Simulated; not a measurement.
# MnO₂: spin-wave dispersion

MnO₂ (space group P3̄m1, No. 164), with a = 2.857 Å and c = 4.601 Å. Magnons computed with LDA with a Hubbard term (U − J = 4.0 eV on Mn, a chosen value on which the result depends), from exchange couplings between the atomic moments.

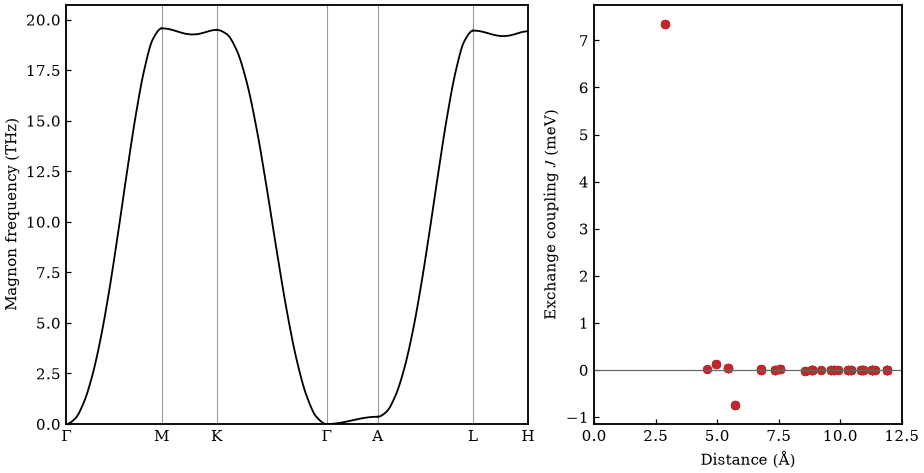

The order computed is ferromagnetic, with moments of 2.75 μB on Mn. Of the magnetic orders that were compared for this material it has the lowest energy; the real crystal may still order differently. The one branch reaches up to 19.57 THz, at M. From Γ towards M the lowest branch starts as the square of the wavevector, as it should in a ferromagnet; the stiffness in that direction is about 80 meV Å². The right-hand panel shows the strongest couplings. The largest, 7.4 meV between Mn atoms 2.86 Å apart, favours parallel moments. Energies are minus the sum of J e·e′ over all pairs, each counted twice, with unit vectors e. The energy of a magnon is set by couplings divided by the moment that turns. Here that is 3.0 μB an atom, more than the 2.7 μB inside the region counted as the atom: part of the spin density lies outside it. The calculation knows no magnetic anisotropy, which would open a small gap at Γ.

The structure is taken as given: this run doesn't tell whether it is the form that the compound takes at room conditions.

The run (SCF, exchange couplings and bands, from a saved state, LDA+U, spin-polarised, MnO2, 3 atoms, k-mesh 12×12×8, cutoff 420 eV) took 7.7 min on 2 threads of Arm Neoverse V2, shared host. The earlier runs whose files it reads are not counted.
